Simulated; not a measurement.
# C₃H₅AlO: one molecule under many settings

Aim: run C₃H₅AlO under a spread of inputs, and see what each costs and gives.

Program: an electronic-structure code, Gaussian basis. Level of theory: the settings change from run to run. These are calculated values, not measurements.

### 1 The geometry

The structure was relaxed beforehand with PBE0-D4 in a triple-zeta def2 set.

10 atoms, charge 0, spin multiplicity 1.

Atoms are counted from 1 here; the program's logs count them from 0.

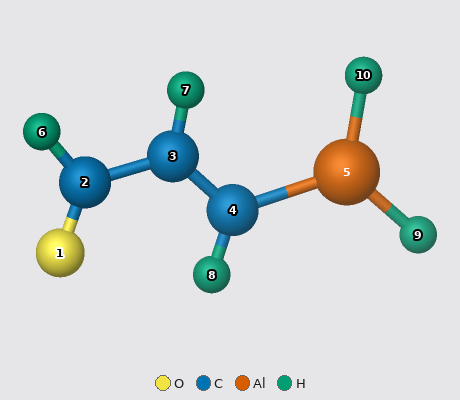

The structure; oxygen yellow, carbon blue, aluminium orange, hydrogen teal; atoms are numbered from 1 in the order of the file.

Coordinates:

| atom | x (Å) | y (Å) | z (Å) |
| --- | --- | --- | --- |
| O1 | -2.6651 | 0.5268 | 0.0952 |
| C2 | -1.7439 | 0.7283 | 0.8431 |
| C3 | -0.3396 | 0.3348 | 0.5617 |
| C4 | 0.0241 | -0.2878 | -0.5680 |
| Al5 | 1.8832 | -0.7785 | -0.8783 |
| H6 | -1.9101 | 1.2374 | 1.8151 |
| H7 | 0.3838 | 0.5855 | 1.3369 |
| H8 | -0.7932 | -0.4826 | -1.2644 |
| H9 | 2.3322 | -1.5153 | -2.2063 |
| H10 | 2.9118 | -0.3998 | 0.2681 |

### 2 RPA/def2-TZVPP

Options: the search for lower states set to off.

in.yaml reads:

```yaml
crystal:
  periodic: [false, false, false]
  atoms:
    - {symbol: O, position_ang: [-2.665130, 0.526806, 0.095227]}
    - {symbol: C, position_ang: [-1.743928, 0.728256, 0.843054]}
    - {symbol: C, position_ang: [-0.339624, 0.334839, 0.561696]}
    - {symbol: C, position_ang: [0.024081, -0.287801, -0.567964]}
    - {symbol: Al, position_ang: [1.883236, -0.778514, -0.878303]}
    - {symbol: H, position_ang: [-1.910098, 1.237446, 1.815104]}
    - {symbol: H, position_ang: [0.383818, 0.585531, 1.336941]}
    - {symbol: H, position_ang: [-0.793213, -0.482645, -1.264425]}
    - {symbol: H, position_ang: [2.332190, -1.515347, -2.206288]}
    - {symbol: H, position_ang: [2.911766, -0.399771, 0.268059]}
basis:
  gaussian: {orbitals: def2-TZVPP}
hamiltonian: {xc: {name: HF}}
correlation: {method: rpa}
scf: {lower_state_search: off}
```

Command:

```
> dft run in.yaml --threads 2 --pin off --events-out ev --progress --plain --max-ram 4352MiB
```

What it wrote:

```text
Functional definition: HF
  name "HF"
  cite "Fock, Z. Phys. 61, 126 (1930) doi:10.1007/BF01340294"
  parent pbe
  exchange = exact_x
  correlation = 0
these checks for a lower state are left out or cut short: stability, starts, cluster_reference, orbital_swaps, neighbouring_geometries, increment
1419 factors; integrals over basis functions are off by at most 1.2e-3 eV
mean field evaluation 1: about -11787.4201 eV, gradient 4.0e1 eV
mean field evaluation 2: about -11787.6638 eV, gradient 4.0e1 eV
mean field evaluation 4: about -11791.5191 eV, gradient 5.2e0 eV
mean field evaluation 8: about -11791.6178 eV, gradient 4.6e-1 eV
mean field evaluation 16: about -11791.6197 eV, gradient 1.5e-6 eV
mean field -11791.61965593 eV, -433.3340297087 hartree, gradient 1.5e-6 eV, S^2 0.000000; 0 other end points of the search recorded, 0 dependent functions left out
9 core orbitals not correlated: weight in the atoms' cores, before any rotation towards them, 1.000 or more for the frozen orbitals, at most 0.000 for the correlated occupied ones
reference -11791.61965593 eV, -433.3340297087 hartree; 13, 13 occupied and 214, 214 virtual orbitals, 1419 factors
Total energy: -11816.82315776 eV, -434.2602413171 hartree
Checks for a lower state left out: stability, starts, cluster_reference, orbital_swaps, neighbouring_geometries, increment
```

It took 3.9 s on 2 threads of AMD EPYC 7B13, shared host; peak memory 0.54 GiB.

### 3 PBE0/STO-3G

This run has D3(BJ) dispersion.

in.yaml, as its differences from that of step 2:

```diff
@@ -14,5 +14,4 @@
 basis:
-  gaussian: {orbitals: def2-TZVPP}
-hamiltonian: {xc: {name: HF}}
-correlation: {method: rpa}
-scf: {lower_state_search: off}
+  gaussian: {orbitals: STO-3G}
+hamiltonian: {xc: {name: PBE0}, dispersion: d3bj}
+output: {forces: true}
```

The command is unchanged.

What it wrote:

```text
Functional definition: PBE0
  name "PBE0"
  cite "Adamo & Barone, J. Chem. Phys. 110, 6158 (1999) doi:10.1063/1.478522"
  cite "Perdew, Burke & Ernzerhof, Phys. Rev. Lett. 77, 3865 (1996) doi:10.1103/PhysRevLett.77.3865"
  parent pbe
  parameter a = 0.25
  parameter kappa = 0.804
  parameter beta = 0.06672455060314922
  exchange = (1 - a)*pbe_x(kappa = kappa, mu = beta*pi^2/3) + a*exact_x
  correlation = pbe_c(beta = beta)
447 factors; integrals over basis functions are off by at most 4.4e-5 eV
mean field evaluation 1: about -11676.6795 eV, gradient 3.0e1 eV
mean field evaluation 2: about -11672.9679 eV, gradient 5.1e1 eV
mean field evaluation 4: about -11679.4126 eV, gradient 1.3e0 eV
mean field evaluation 8: about -11679.3564 eV, gradient 4.5e-2 eV
mean field -11679.35643256 eV, -429.2084323444 hartree, gradient 5.7e-5 eV, S^2 0.000000; 0 other end points of the search recorded, 0 dependent functions left out
the calculation of the forces begins
reference -11679.35644885 eV, -429.2084329430 hartree; 22, 22 occupied and 12, 12 virtual orbitals, 447 factors
Total energy: -11679.52789872 eV, -429.2147336095 hartree
Atom 0 at    -2.665130     0.526806     0.095227 Å, force    -3.821206    -0.883010    -3.198289 eV/Å
Atom 1 at    -1.743928     0.728256     0.843054 Å, force     2.430063     0.860291     2.639710 eV/Å
Atom 2 at    -0.339624     0.334839     0.561696 Å, force     0.739348    -0.192231    -0.117685 eV/Å
Atom 3 at     0.024081    -0.287801    -0.567964 Å, force     1.445453    -0.286501    -0.048386 eV/Å
Atom 4 at     1.883236    -0.778514    -0.878303 Å, force     0.723144    -0.167706    -0.073447 eV/Å
Atom 5 at    -1.910098     1.237446     1.815104 Å, force     0.195646     0.286986     0.654357 eV/Å
Atom 6 at     0.383818     0.585531     1.336941 Å, force     0.238604     0.088019     0.266499 eV/Å
Atom 7 at    -0.793213    -0.482645    -1.264425 Å, force    -0.292171    -0.085980    -0.282006 eV/Å
Atom 8 at     2.332190    -1.515347    -2.206288 Å, force    -0.524626     0.793257     1.414329 eV/Å
Atom 9 at     2.911766    -0.399771     0.268059 Å, force    -1.134255    -0.413127    -1.255081 eV/Å
Dipole moment:     0.397318    -0.053957     0.036760 e Å
```

It took 0.81 s on 2 threads of AMD EPYC 7B13, shared host.

Largest force 5.061 eV/Å, dipole 1.93 D.

### 4 r2SCAN50/ANO-RCC-VTZP

Set apart from the defaults: multiplicity 3, restricted open-shell orbitals, D4 dispersion.

in.yaml, as its differences from that of step 3:

```diff
@@ -14,4 +14,5 @@
 basis:
-  gaussian: {orbitals: STO-3G}
-hamiltonian: {xc: {name: PBE0}, dispersion: d3bj}
+  gaussian: {orbitals: ANO-RCC-VTZP}
+magnetization: {spin_polarized: false, initial_magnetization: 2}
+hamiltonian: {xc: {name: r2SCAN50}, dispersion: d4}
 output: {forces: true}
```

Launched as before.

What it wrote:

```text
Functional definition: r2SCAN50
  name "r2SCAN50"
  cite "Bursch, Neugebauer, Ehlert & Grimme, J. Chem. Phys. 156, 134105 (2022) doi:10.1063/5.0086040"
  cite "Furness, Kaplan, Ning, Perdew & Sun, J. Phys. Chem. Lett. 11, 8208 (2020) doi:10.1021/acs.jpclett.0c02405"
  cite "Furness, Kaplan, Ning, Perdew & Sun, J. Phys. Chem. Lett. 11, 9248 (2020) doi:10.1021/acs.jpclett.0c03077"
  parent r2scan
  parameter a = 0.5
  parameter k0 = 0.174
  parameter k1 = 0.065
  parameter a1 = 4.9479
  exchange = (1 - a)*r2scan_x(k0 = k0, k1 = k1, a1 = a1) + a*exact_x
  correlation = r2scan_c
1728 factors; their error is unknown
mean field evaluation 1: about -11830.5664 eV, gradient 6.0e1 eV
mean field evaluation 2: about -11739.8083 eV, gradient 1.5e2 eV
mean field evaluation 4: about -11841.1319 eV, gradient 2.8e1 eV
mean field evaluation 8: about -11843.7461 eV, gradient 1.5e0 eV
mean field evaluation 16: about -11843.8153 eV, gradient 3.7e-2 eV
mean field evaluation 32: about -11843.8153 eV, gradient 1.5e-5 eV
mean field evaluation 64: about -11843.3621 eV, gradient 2.7e0 eV
mean field -11843.81527472 eV, -435.2521833197 hartree, gradient 1.5e-5 eV, S^2 2.000000; 4 other end points of the search recorded, 0 dependent functions left out
the calculation of the forces begins
reference -11843.81529067 eV, -435.2521839056 hartree; 23, 21 occupied and 201, 203 virtual orbitals, 1728 factors
Total energy: -11843.87698562 eV, -435.2544511535 hartree
Relativity: scalar
Atom 0 at    -2.665130     0.526806     0.095227 Å, force    -3.629128    -0.653284    -2.661534 eV/Å
Atom 1 at    -1.743928     0.728256     0.843054 Å, force     6.294336     0.612491     3.559635 eV/Å
Atom 2 at    -0.339624     0.334839     0.561696 Å, force    -2.070724     0.792133     0.845329 eV/Å
Atom 3 at     0.024081    -0.287801    -0.567964 Å, force     0.454385    -0.536167    -0.920283 eV/Å
Atom 4 at     1.883236    -0.778514    -0.878303 Å, force    -0.566522     0.133386     0.061993 eV/Å
Atom 5 at    -1.910098     1.237446     1.815104 Å, force    -0.295582    -0.371652    -0.862857 eV/Å
Atom 6 at     0.383818     0.585531     1.336941 Å, force    -0.567349     0.012283    -0.184270 eV/Å
Atom 7 at    -0.793213    -0.482645    -1.264425 Å, force     0.469375    -0.019445     0.133606 eV/Å
Atom 8 at     2.332190    -1.515347    -2.206288 Å, force    -0.017470     0.070574     0.136275 eV/Å
Atom 9 at     2.911766    -0.399771     0.268059 Å, force    -0.071321    -0.040318    -0.107895 eV/Å
Dipole moment:    -0.216936     0.205072     0.336149 e Å
```

It took 84 s on 2 threads of AMD EPYC 7B13, shared host; peak memory 1.4 GiB.

Largest force 7.257 eV/Å, dipole 2.16 D.

### 5 PBE0/def2-SVP

Options: coordinates scaled by 1.12, D3(BJ) with three-body dispersion, high accuracy.

in.yaml reads:

```yaml
crystal:
  periodic: [false, false, false]
  atoms:
    - {symbol: O, position_ang: [-2.984945, 0.590022, 0.106654]}
    - {symbol: C, position_ang: [-1.953199, 0.815647, 0.944221]}
    - {symbol: C, position_ang: [-0.380379, 0.375019, 0.629100]}
    - {symbol: C, position_ang: [0.026971, -0.322337, -0.636120]}
    - {symbol: Al, position_ang: [2.109224, -0.871935, -0.983699]}
    - {symbol: H, position_ang: [-2.139309, 1.385940, 2.032916]}
    - {symbol: H, position_ang: [0.429876, 0.655795, 1.497374]}
    - {symbol: H, position_ang: [-0.888398, -0.540563, -1.416156]}
    - {symbol: H, position_ang: [2.612053, -1.697189, -2.471043]}
    - {symbol: H, position_ang: [3.261178, -0.447743, 0.300226]}
basis:
  gaussian: {orbitals: def2-SVP}
hamiltonian: {xc: {name: PBE0}, dispersion: d3bjatm}
accuracy: high
output: {forces: true}
```

Launched as before.

What it wrote:

```text
Functional definition: PBE0
  name "PBE0"
  cite "Adamo & Barone, J. Chem. Phys. 110, 6158 (1999) doi:10.1063/1.478522"
  cite "Perdew, Burke & Ernzerhof, Phys. Rev. Lett. 77, 3865 (1996) doi:10.1103/PhysRevLett.77.3865"
  parent pbe
  parameter a = 0.25
  parameter kappa = 0.804
  parameter beta = 0.06672455060314922
  exchange = (1 - a)*pbe_x(kappa = kappa, mu = beta*pi^2/3) + a*exact_x
  correlation = pbe_c(beta = beta)
2262 factors; integrals over basis functions are off by at most 6.0e-9 eV
mean field evaluation 1: about -11811.4996 eV, gradient 4.6e1 eV
mean field evaluation 2: about -11794.4252 eV, gradient 1.0e2 eV
mean field evaluation 4: about -11816.3502 eV, gradient 6.5e0 eV
mean field evaluation 8: about -11816.6168 eV, gradient 1.2e0 eV
mean field evaluation 16: about -11816.6207 eV, gradient 2.7e-4 eV
mean field -11816.62069204 eV, -434.2528008393 hartree, gradient 5.6e-8 eV, S^2 0.000000; 0 other end points of the search recorded, 0 dependent functions left out
the calculation of the forces begins
reference -11816.62069510 eV, -434.2528009519 hartree; 22, 22 occupied and 77, 77 virtual orbitals, 2262 factors
Total energy: -11816.78115343 eV, -434.2586976867 hartree
Atom 0 at    -2.984945     0.590022     0.106654 Å, force     6.833926     1.400928     5.357860 eV/Å
Atom 1 at    -1.953199     0.815647     0.944221 Å, force    -3.300023    -1.130249    -3.507988 eV/Å
Atom 2 at    -0.380379     0.375019     0.629100 Å, force    -0.026676    -1.107135    -2.255989 eV/Å
Atom 3 at     0.026971    -0.322337    -0.636120 Å, force    -1.836342     1.738845     2.853640 eV/Å
Atom 4 at     2.109224    -0.871935    -0.983699 Å, force    -0.511582     0.201981     0.221669 eV/Å
Atom 5 at    -2.139309     1.385940     2.032916 Å, force     0.462654    -1.408155    -2.687027 eV/Å
Atom 6 at     0.429876     0.655795     1.497374 Å, force    -2.087058    -0.715011    -2.219909 eV/Å
Atom 7 at    -0.888398    -0.540563    -1.416156 Å, force     2.199693     0.595734     2.019311 eV/Å
Atom 8 at     2.612053    -1.697189    -2.471043 Å, force    -0.558164     0.846531     1.509938 eV/Å
Atom 9 at     3.261178    -0.447743     0.300226 Å, force    -1.176426    -0.423470    -1.291504 eV/Å
Dipole moment:     0.554439    -0.006782     0.190298 e Å
```

Wall time 4.9 s (2 threads of AMD EPYC 7B13, shared host).

Largest force 8.796 eV/Å, dipole 2.82 D.

### 6 SVWN5/6-31G*

Options: multiplicity 3, high accuracy.

in.yaml reads:

```yaml
crystal:
  periodic: [false, false, false]
  atoms:
    - {symbol: O, position_ang: [-2.665130, 0.526806, 0.095227]}
    - {symbol: C, position_ang: [-1.743928, 0.728256, 0.843054]}
    - {symbol: C, position_ang: [-0.339624, 0.334839, 0.561696]}
    - {symbol: C, position_ang: [0.024081, -0.287801, -0.567964]}
    - {symbol: Al, position_ang: [1.883236, -0.778514, -0.878303]}
    - {symbol: H, position_ang: [-1.910098, 1.237446, 1.815104]}
    - {symbol: H, position_ang: [0.383818, 0.585531, 1.336941]}
    - {symbol: H, position_ang: [-0.793213, -0.482645, -1.264425]}
    - {symbol: H, position_ang: [2.332190, -1.515347, -2.206288]}
    - {symbol: H, position_ang: [2.911766, -0.399771, 0.268059]}
basis:
  gaussian: {orbitals: "6-31G*"}
magnetization: {spin_polarized: true, initial_magnetization: 2}
hamiltonian: {xc: {name: SVWN5}}
accuracy: high
output: {forces: true}
```

The command is unchanged.

What it wrote:

```text
Functional definition: SVWN5
  name "SVWN5"
  cite "Dirac, Proc. Camb. Phil. Soc. 26, 376 (1930) doi:10.1017/S0305004100016108"
  cite "Slater, Phys. Rev. 81, 385 (1951) doi:10.1103/PhysRev.81.385"
  cite "Vosko, Wilk & Nusair, Can. J. Phys. 58, 1200 (1980) doi:10.1139/p80-159"
  exchange = slater_x
  correlation = vwn5_c
2013 factors; integrals over basis functions are off by at most 3.6e-9 eV
mean field evaluation 1: about -11740.8427 eV, gradient 5.3e1 eV
mean field evaluation 2: about -11447.2921 eV, gradient 1.7e2 eV
mean field evaluation 4: about -11744.2268 eV, gradient 5.0e1 eV
mean field evaluation 8: about -11758.7079 eV, gradient 1.5e0 eV
mean field evaluation 16: about -11758.7243 eV, gradient 8.4e-3 eV
mean field evaluation 32: about -11753.6529 eV, gradient 1.9e1 eV
mean field evaluation 64: about -11758.5735 eV, gradient 4.5e0 eV
mean field -11758.72425627 eV, -432.1251460684 hartree, gradient 4.1e-8 eV, S^2 2.002334; 7 other end points of the search recorded, 0 dependent functions left out
the calculation of the forces begins
reference -11758.72426015 eV, -432.1251462108 hartree; 23, 21 occupied and 66, 68 virtual orbitals, 2013 factors
Total energy: -11758.72426015 eV, -432.1251462108 hartree
Atom 0 at    -2.665130     0.526806     0.095227 Å, force    -2.624907    -0.301067    -1.577293 eV/Å
Atom 1 at    -1.743928     0.728256     0.843054 Å, force     3.407405    -0.077558     1.097003 eV/Å
Atom 2 at    -0.339624     0.334839     0.561696 Å, force    -0.835526     0.783932     1.283052 eV/Å
Atom 3 at     0.024081    -0.287801    -0.567964 Å, force     0.282893    -0.597784    -1.108189 eV/Å
Atom 4 at     1.883236    -0.778514    -0.878303 Å, force    -0.450691     0.225954     0.292223 eV/Å
Atom 5 at    -1.910098     1.237446     1.815104 Å, force     0.052639     0.089928     0.201894 eV/Å
Atom 6 at     0.383818     0.585531     1.336941 Å, force    -0.032104     0.245712     0.486553 eV/Å
Atom 7 at    -0.793213    -0.482645    -1.264425 Å, force     0.145248    -0.294717    -0.544482 eV/Å
Atom 8 at     2.332190    -1.515347    -2.206288 Å, force    -0.058588    -0.147907    -0.321746 eV/Å
Atom 9 at     2.911766    -0.399771     0.268059 Å, force     0.113631     0.073507     0.190986 eV/Å
Dipole moment:    -0.106138     0.182692     0.331579 e Å
```

Run time: 5.5 s. Hardware: 2 threads of AMD EPYC 7B13, shared host.

Largest force 3.580 eV/Å, dipole 1.89 D, ⟨S²⟩ 2.002.

### 7 B2GP-PLYP/def2-TZVPD

Set apart from the defaults: high accuracy, the search for lower states set to off.

in.yaml, as its differences from that of step 6:

```diff
@@ -14,6 +14,6 @@
 basis:
-  gaussian: {orbitals: "6-31G*"}
-magnetization: {spin_polarized: true, initial_magnetization: 2}
-hamiltonian: {xc: {name: SVWN5}}
+  gaussian: {orbitals: def2-TZVPD}
+hamiltonian: {xc: {name: B2GP-PLYP}}
 accuracy: high
+scf: {lower_state_search: off}
 output: {forces: true}
```

Same command.

What it wrote:

```text
Functional definition: B2GP-PLYP
  name "B2GP-PLYP"
  cite "Karton, Tarnopolsky, Lamère, Schatz & Martin, J. Phys. Chem. A 112, 12868 (2008) doi:10.1021/jp801805p"
  cite "Becke, Phys. Rev. A 38, 3098 (1988) doi:10.1103/PhysRevA.38.3098"
  cite "Lee, Yang & Parr, Phys. Rev. B 37, 785 (1988) doi:10.1103/PhysRevB.37.785"
  parameter a = 0.65
  parameter c = 0.36
  exchange = (1 - a)*b88_x + a*exact_x
  correlation = (1 - c)*lyp_c + c*(mp2_os + mp2_ss)
these checks for a lower state are left out or cut short: starts, cluster_reference, orbital_swaps, neighbouring_geometries, increment
3979 factors; integrals over basis functions are off by at most 3.9e-9 eV
mean field evaluation 1: about -11814.2310 eV, gradient 4.6e1 eV
mean field evaluation 2: about -11814.3063 eV, gradient 4.6e1 eV
mean field evaluation 4: about -11818.6977 eV, gradient 7.5e0 eV
mean field evaluation 8: about -11818.8202 eV, gradient 3.9e-1 eV
mean field evaluation 16: about -11818.8208 eV, gradient 7.3e-4 eV
mean field -11818.82084112 eV, -434.3336548266 hartree, gradient 6.9e-8 eV, S^2 0.000000; 0 other end points of the search recorded, 0 dependent functions left out
9 core orbitals not correlated: weight in the atoms' cores, before any rotation towards them, 1.000 or more for the frozen orbitals, at most 0.000 for the correlated occupied ones
reference -11818.82086441 eV, -434.3336556824 hartree; 13, 13 occupied and 217, 217 virtual orbitals, 3979 factors
second order -24.28028739 eV of doubles, -0.00000000 eV of singles
the calculation of the forces begins
Total energy: -11827.56176787 eV, -434.6548779598 hartree
Atom 0 at    -2.665130     0.526806     0.095227 Å, force    -0.364485    -0.071155    -0.278653 eV/Å
Atom 1 at    -1.743928     0.728256     0.843054 Å, force     0.260283     0.173608     0.447945 eV/Å
Atom 2 at    -0.339624     0.334839     0.561696 Å, force     0.078614     0.081152     0.194017 eV/Å
Atom 3 at     0.024081    -0.287801    -0.567964 Å, force    -0.005523    -0.106008    -0.217119 eV/Å
Atom 4 at     1.883236    -0.778514    -0.878303 Å, force     0.135350    -0.036838    -0.024776 eV/Å
Atom 5 at    -1.910098     1.237446     1.815104 Å, force     0.013721    -0.066355    -0.129621 eV/Å
Atom 6 at     0.383818     0.585531     1.336941 Å, force    -0.083784    -0.024972    -0.081686 eV/Å
Atom 7 at    -0.793213    -0.482645    -1.264425 Å, force     0.081462     0.021953     0.074664 eV/Å
Atom 8 at     2.332190    -1.515347    -2.206288 Å, force    -0.035324     0.062349     0.113185 eV/Å
Atom 9 at     2.911766    -0.399771     0.268059 Å, force    -0.080315    -0.033734    -0.097957 eV/Å
Dipole moment:     0.412596     0.022958     0.198364 e Å
Checks for a lower state left out: starts, cluster_reference, orbital_swaps, neighbouring_geometries, increment
```

It took 72 s on 2 threads of AMD EPYC 7B13, shared host; peak memory 1.6 GiB.

Largest force 0.546 eV/Å, dipole 2.20 D.

### 8 CAM-B3LYP/def2-mTZVPP

This run has unrestricted orbitals, atoms shaken by 0.15 Å, the search for lower states set to light.

in.yaml reads:

```yaml
crystal:
  periodic: [false, false, false]
  atoms:
    - {symbol: O, position_ang: [-2.534854, 0.351431, 0.122972]}
    - {symbol: C, position_ang: [-1.609491, 0.826432, 0.794325]}
    - {symbol: C, position_ang: [-0.326695, 0.350348, 0.568369]}
    - {symbol: C, position_ang: [0.064211, -0.354312, -0.782588]}
    - {symbol: Al, position_ang: [1.612193, -0.827198, -0.896202]}
    - {symbol: H, position_ang: [-1.706085, 1.301219, 1.813781]}
    - {symbol: H, position_ang: [0.453838, 0.377359, 1.279846]}
    - {symbol: H, position_ang: [-0.937477, -0.556648, -1.139865]}
    - {symbol: H, position_ang: [2.553408, -1.276576, -2.053592]}
    - {symbol: H, position_ang: [2.968674, -0.522415, 0.389709]}
basis:
  gaussian: {orbitals: def2-mTZVPP}
magnetization: {spin_polarized: true, initial_magnetization: 0}
hamiltonian: {xc: {name: CAM-B3LYP}}
scf: {lower_state_search: light}
```

The command is unchanged.

What it wrote:

```text
Functional definition: CAM-B3LYP
  name "CAM-B3LYP"
  cite "Yanai, Tew & Handy, Chem. Phys. Lett. 393, 51 (2004) doi:10.1016/j.cplett.2004.06.011"
  cite "Iikura, Tsuneda, Yanai & Hirao, J. Chem. Phys. 115, 3540 (2001) doi:10.1063/1.1383587"
  cite "Becke, Phys. Rev. A 38, 3098 (1988) doi:10.1103/PhysRevA.38.3098"
  cite "Lee, Yang & Parr, Phys. Rev. B 37, 785 (1988) doi:10.1103/PhysRevB.37.785"
  cite "Vosko, Wilk & Nusair, Can. J. Phys. 58, 1200 (1980) doi:10.1139/p80-159"
  parameter alpha = 0.19
  parameter beta = 0.46
  parameter omega = 0.33/bohr
  parameter ac = 0.81
  # Exact exchange under (alpha + beta erf(omega r))/r, Becke's under what is left of 1/r.
  exchange = (1 - alpha - beta)*b88_x + beta*b88_x_sr(omega) + alpha*exact_x + beta*exact_x_lr(omega)
  correlation = (1 - ac)*vwn5_c + ac*lyp_c
1241 factors; their error is unknown
323 factors; integrals over basis functions are off by at most 1.4e-5 eV
mean field evaluation 1: about -11825.1454 eV, gradient 3.7e1 eV
mean field evaluation 2: about -11821.5751 eV, gradient 5.0e1 eV
mean field evaluation 4: about -11830.6211 eV, gradient 2.3e0 eV
mean field evaluation 8: about -11830.6800 eV, gradient 1.8e-1 eV
mean field evaluation 16: about -11830.6804 eV, gradient 2.9e-4 eV
mean field evaluation 32: about -11830.5385 eV, gradient 1.6e0 eV
mean field -11830.68998804 eV, -434.7698379307 hartree, gradient 1.8e-5 eV, S^2 0.153890; 3 other end points of the search recorded, 0 dependent functions left out
reference -11830.69012699 eV, -434.7698430372 hartree; 22, 22 occupied and 106, 106 virtual orbitals, 1241 factors
Total energy: -11830.69012699 eV, -434.7698430372 hartree
```

It took 13 s on 2 threads of AMD EPYC 7B13, shared host; peak memory 0.58 GiB.

⟨S²⟩ 0.154. The spin excess of 0.15 shows a contaminated determinant.

(Part 1 of 2 ends here.)
